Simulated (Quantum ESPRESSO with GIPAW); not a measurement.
# ¹³C powder pattern of CuCClO at rest

CuCClO, orthorhombic, space group Pmn2₁ (No. 31). Shieldings were computed by the GIPAW method with PBEsol in Quantum ESPRESSO, after the atoms had been relaxed in the given cell. Shifts (zero: tetramethylsilane) follow from the shieldings by a line fitted to 5 measured values of other solids, which scatter about it by 0.8 ppm. The plot shows what the C site would give in a powder that doesn't spin, from the shielding tensor alone; couplings to other nuclei are left out, and 9.6 ppm of broadening is added.

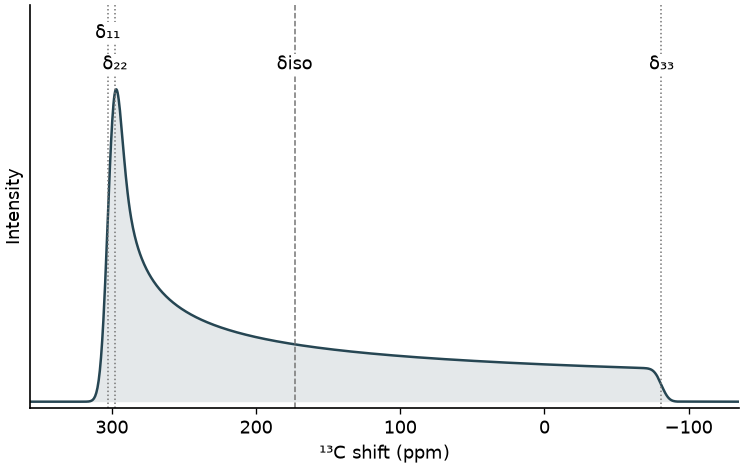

## Read from the plot

1. At which shifts do the tensor's principal values lie?
2. Where would the line stand under fast magic-angle spinning?
3. How large is the span?

## Answers

1. 303.0, 297.9 and −81.1 ppm: the two ends and the peak between them.
2. At their mean, 173.3 ppm.
3. 384.1 ppm.

Each C atom has one O at 1.15 Å. The most shielded direction (δ₃₃) points along the short bond to O. The structure is taken as given: this run doesn't tell whether it is the form that the compound takes at room conditions.

Measured cost of this study's runs, whether or not they are used above (PBEsol, CuCClO, 8 atoms, k-mesh 10×4×7, cutoff 55 Ry), all on 4 MPI ranks of Arm Neoverse V1, shared host:

| program | run | wall time |
| --- | --- | --- |
| Quantum ESPRESSO's pw.x | SCF | 3.8 min |
| Quantum ESPRESSO's gipaw.x | NMR shieldings | 29 min |

Each time is that of one step. Some steps read the files of earlier runs, which need not all be listed here.

[This study's Quantum ESPRESSO runs used a patched development version (8.0dev).]
